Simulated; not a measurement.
# WSeS: absorption of a single sheet

A sheet of WSeS, a = 3.252 Å in the plane. Its cell was built from a single layer of WS₂, with the S of the upper face replaced by Se. The program computed the response with PBE and spin–orbit coupling, for independent particles, on a mesh of 18 × 18 × 1 k-points, with Gaussian lines of 0.25 eV full width. The curve is for a free sheet in a vacuum, with light falling on it at a right angle.

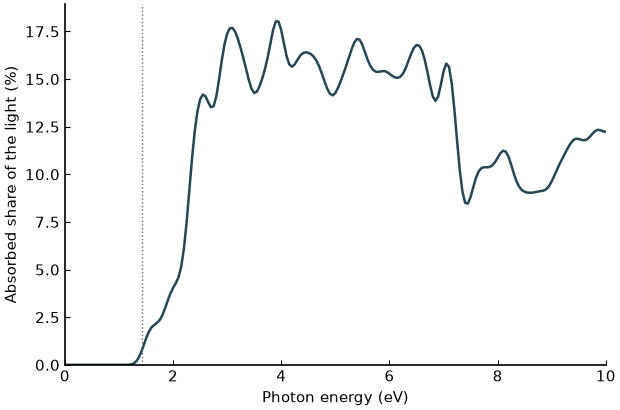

The dotted line marks the smallest vertical gap on the mesh, 1.43 eV. In the range drawn absorption is strongest at 3.9 eV, where the sheet takes up 18.0 % of the light. The first maximum lies at 2.6 eV with 14.2 %. At 2 eV it absorbs 4.0 %.

The attraction between electron and hole, which binds excitons especially strongly in sheets, is left out. Local fields are left out too. PBE as a rule gives too small a gap, which the missing attraction, strong in sheets, offsets in part. Whether the sheet is stable in this form isn't tested.

Measured cost: 6.9 min on 4 threads of Intel Xeon Platinum 8375C at 2.90GHz (Ice Lake), shared host (SCF and optical response, PBE, spin-orbit, WSeS, 3 atoms, k-mesh 9×9×1, cutoff 420 eV, dense mesh 18×18×1).
